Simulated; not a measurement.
# Ga3Sb3H6Cl6: single-point calculation

- system: Ga3Sb3H6Cl6
- method: RHF/STO-3G

The geometry comes from this level: r2SCAN-D4/def2-SVP.

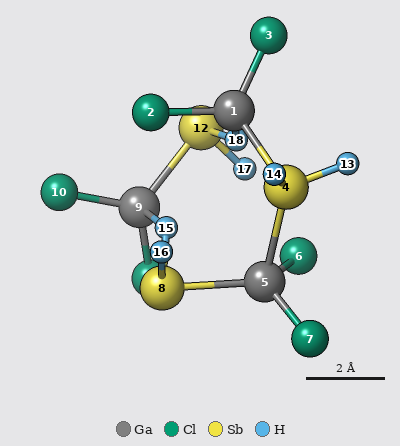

Figure 1. The input geometry (ball-and-stick view, seen at a tilt; atoms are numbered from 1 in the order of the input). Sticks mark near contacts. Bond lengths as drawn: Cl–Ga 2.15 to 2.20 Å, Ga–H 1.87 to 1.88 Å, Ga–Sb 2.62 to 2.78 Å and H–Sb 1.70 to 1.79 Å.

## Input
```yaml
crystal:
  periodic: [false, false, false]
  atoms:
    - {symbol: Ga, position_ang: [1.513879, 1.832087, -0.033196]}
    - {symbol: Cl, position_ang: [2.997954, 0.257287, 0.088629]}
    - {symbol: Cl, position_ang: [2.083506, 3.765672, 0.725282]}
    - {symbol: Sb, position_ang: [-0.240560, 1.579271, -1.957428]}
    - {symbol: Ga, position_ang: [-1.947820, -0.576939, -1.534019]}
    - {symbol: Cl, position_ang: [-2.813177, 0.345786, 0.262163]}
    - {symbol: Cl, position_ang: [-3.252552, -0.615429, -3.271378]}
    - {symbol: Sb, position_ang: [-0.333880, -2.617431, -1.073768]}
    - {symbol: Ga, position_ang: [0.434441, -1.865122, 2.089773]}
    - {symbol: Cl, position_ang: [2.232562, -3.066865, 2.132475]}
    - {symbol: Cl, position_ang: [-1.389568, -2.993118, 2.453693]}
    - {symbol: Sb, position_ang: [0.537334, 0.635863, 2.951432]}
    - {symbol: H, position_ang: [-0.895728, 3.144276, -2.016287]}
    - {symbol: H, position_ang: [0.804948, 1.722175, -3.292307]}
    - {symbol: H, position_ang: [0.275688, -1.567516, 0.235901]}
    - {symbol: H, position_ang: [0.846269, -1.880843, -2.095763]}
    - {symbol: H, position_ang: [-1.176689, 0.680973, 3.056893]}
    - {symbol: H, position_ang: [0.323385, 1.219863, 1.277886]}
basis:
  gaussian: {orbitals: STO-3G}
hamiltonian: {xc: hf}
scf: {omitted_lower_state_checks: [starts]}
output: {orbitals: {seedname: orbitals}}
```

Launch command:
```bash
dft run in.yaml --threads 4 --pin off --events-out ev --progress --plain --max-ram 6963MiB
```

## Output
```
Functional definition: HF
  name "HF"
  cite "Fock, Z. Phys. 61, 126 (1930) doi:10.1007/BF01340294"
  parent pbe
  exchange = exact_x
  correlation = 0
these checks for a lower state are left out or cut short: starts
2052 factors; integrals over basis functions are off by at most 5.1e-5 eV
mean field evaluation 1: about -739822.3297 eV, gradient 3.2e1 eV
mean field evaluation 2: about -739822.3939 eV, gradient 3.2e1 eV
mean field evaluation 4: about -739829.2322 eV, gradient 3.3e0 eV
mean field evaluation 8: about -739829.3571 eV, gradient 2.3e-1 eV
mean field -739829.35874911 eV, -27188.2274596793 hartree, gradient 2.5e-5 eV, S^2 0.000000; 0 other end points of the search recorded, 0 dependent functions left out
reference -739829.35874911 eV, -27188.2274596793 hartree; 177, 177 occupied and 18, 18 virtual orbitals, 2052 factors
Total energy: -739829.35874911 eV, -27188.2274596793 hartree
Checks for a lower state left out: starts
```

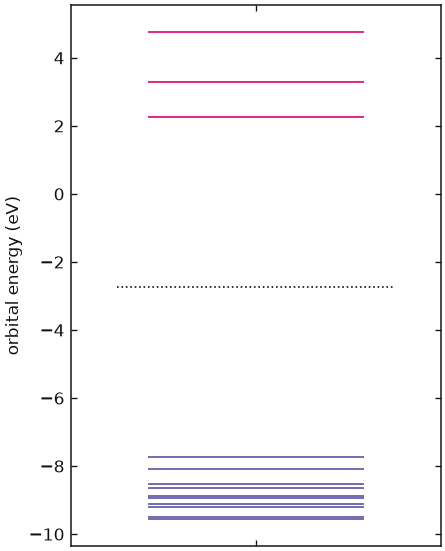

Figure 2. Orbital energies near the frontier; the dotted line parts filled from empty levels, and levels within 0.02 eV of each other stand side by side. Highest filled −7.73 eV, lowest empty 2.25 eV, 9.98 eV apart.

## Results in brief

| quantity | value |
| --- | --- |
| outcome | converged |
| total energy | −739829.3587 eV |
| SCF solution under orbital rotations | stable |
| HOMO | −7.73 eV |
| LUMO | 2.25 eV |
| hardware | 4 threads of Arm Neoverse V1, 23 GiB of memory available, shared host |
| wall time | 17 s (CPU time 63 s) |
| peak memory | 1.7 GiB |
